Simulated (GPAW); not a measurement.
# AlN with and without local fields

AlN (space group F4̄3m, No. 216); a = 4.368 Å. The run used LDA in GPAW, in the random-phase approximation with local fields, on a mesh of 20 × 20 × 20 k-points, with Lorentzian lines of 0.20 eV full width, widened afterwards by a Gaussian of 0.30 eV to dampen the ripples of the k-mesh.

The dashed curve comes from the same bands and matrix elements, but takes the inner field as uniform.

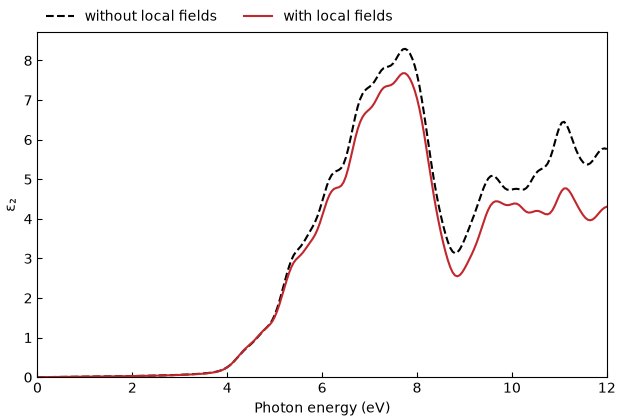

Local fields take the electrons' dielectric constant ε∞ from 4.65 to 4.43, a change of −4.6 %. Over the range shown they shrink the area under ε₂ by 13 %. The tallest peak of ε₂ stays near 7.7 eV while its height goes from 8.29 to 7.68.

Small bumps, above all near the onset, can be left over from the k-mesh. Excitons are missing, so measured absorption is stronger near its onset. The smallest gap of all, 3.17 eV on the mesh, is indirect; the weak absorption that sets in there needs phonons and is missing here. LDA as a rule gives too small gaps, so direct absorption probably starts at a higher energy in the real crystal. This is not the usual form of AlN, which has the space group P6₃mc.

Values given without a source come from calculations.

Wall times in the study that this comes from, which may hold more runs than are used here (GPAW, LDA, AlN, 2 atoms, cutoff 450 eV), all on 1 thread of AMD EPYC 7B13 (Zen 3), shared host:

| run | k-mesh | local-field cutoff | wall time |
| --- | --- | --- | --- |
| SCF | 9×9×9 | – | 3.3 s |
| states at fixed density | 20×20×20 | – | 26 s |
| dielectric function | 20×20×20 | 60 eV | 4.8 s |

Each time is that of one step. Some steps read the files of earlier runs, which need not all be listed here.
